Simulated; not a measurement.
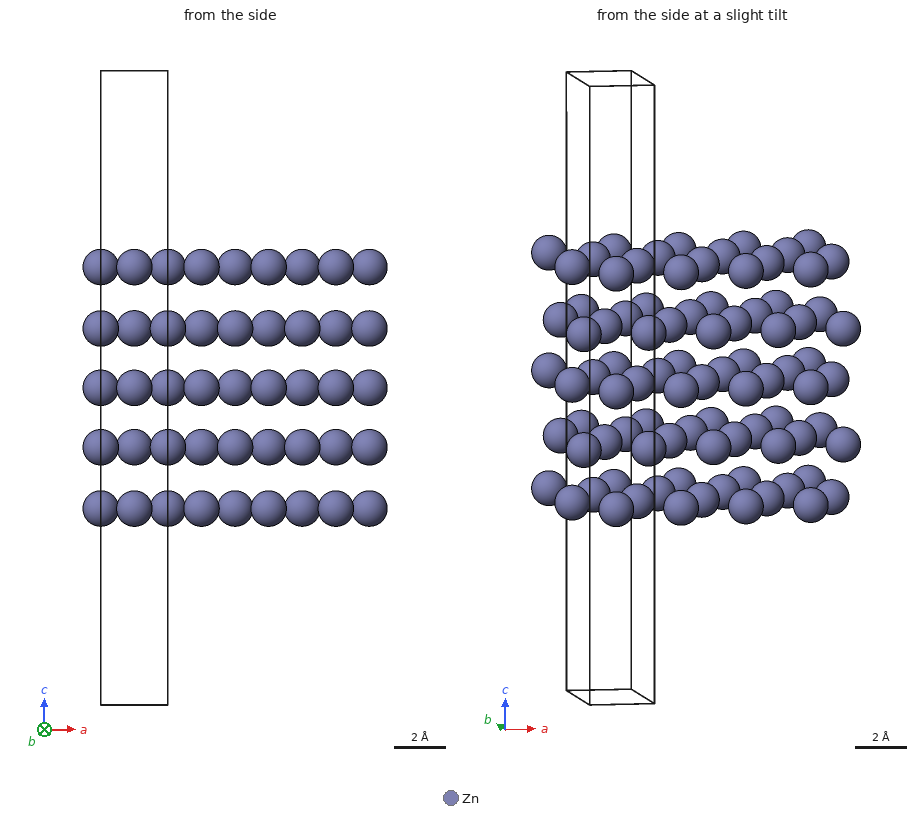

A spheres-only picture of a periodic slab, seen from the side and from the side at a slight tilt. The surface normal points up in side views; the box is the simulation cell. 4×2 cells are drawn in the plane, with atoms at the edges repeated.

The cell holds 10 Zn. The slab was cut from bulk Zn (P6_3/mmc).

Q: What height do the atoms span?

A: About 9 Å from the lowest to the highest atom, with about 15 Å of vacuum to the next image.

Q: How are the atomic planes stacked?

A: Five planes: Zn / Zn / Zn / Zn / Zn.

Q: On which plane does the slab lie?

A: (1 0 0).

Setup: DFT PBE, scalar-relativistic, plane waves, PAW; an energy cutoff of 420 eV, a 13×7×1 grid in reciprocal space, Gaussian smearing of 0.1 eV, no spin polarisation.

Q: State the work functions.

A: 4.19 eV on both faces.

The structure was taken from a structure based on an entry of the Materials Project, from which, or from its relaxed cell, a slab was cut. The atoms were relaxed in a fixed cell with DFT PBE, scalar-relativistic, plane waves, PAW.

Run time: the PBE relaxation behind this (10 atoms in its input) took 55 s on 4 threads of AMD EPYC 9R45 (Zen 5), with a peak memory of 1.1 GiB. Command: `dft run input.yaml --threads 4 --pin off --max-ram 8192MiB --backend cpu --events-out ev --progress --plain --runs-dir out`. The host was shared, and the program was a development build.
